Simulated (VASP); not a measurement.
# Electronic density of states of PtSe₂

Sudovikovite (PtSe₂), trigonal, space group P3̄m1 (No. 164), a = 3.740 Å and c = 4.788 Å. Computed with LDA in VASP (10 × 10 × 7 k-points). The cell was relaxed with LDA. Zero is the Fermi level.

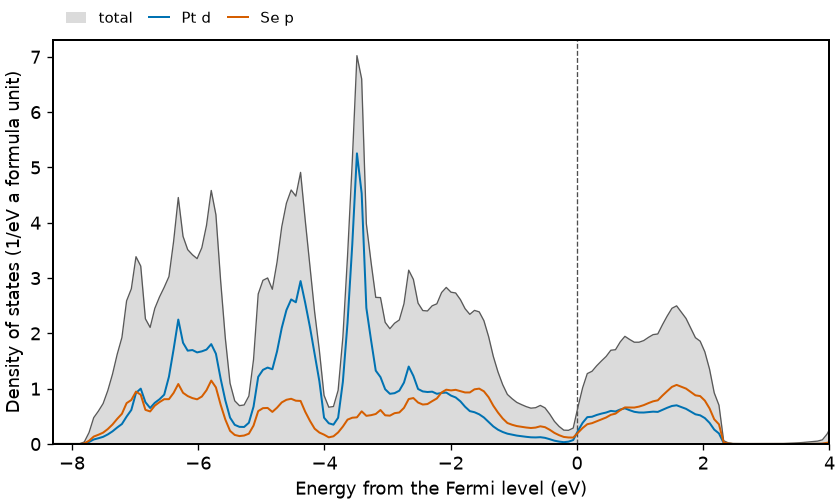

At the Fermi level there are 0.59 states per eV and formula unit; within 0.3 eV of it the states are a mix of Pt d (35 %) and Se p (30 %). By $\gamma = \pi^2 k_B^2 N(E_F)/3$ this means an electronic heat capacity of 1.4 mJ/(mol K²) times the temperature, before electron–phonon coupling raises it. From about −7.8 eV up to zero the filled states follow one another without a break and hold 18 electrons a formula unit; taken together they are a mix of Pt d (45 %) and Se p (25 %). The uppermost eV alone is mainly Se p (about 45 %). The run's other 4 electrons a formula unit lie deeper. Shares are parts of the total, and like the curves by orbital they count only what lies inside spheres round the atoms. Spin–orbit coupling is left out; with Pt in the crystal it would split and shift some of these bands.

Cost of the run (VASP, SCF and DOS, LDA, PtSe2, 3 atoms, k-mesh 10×10×7, cutoff 400 eV): 12 s of wall time on 2 MPI ranks of AMD EPYC 9R45 (Zen 5), shared host.
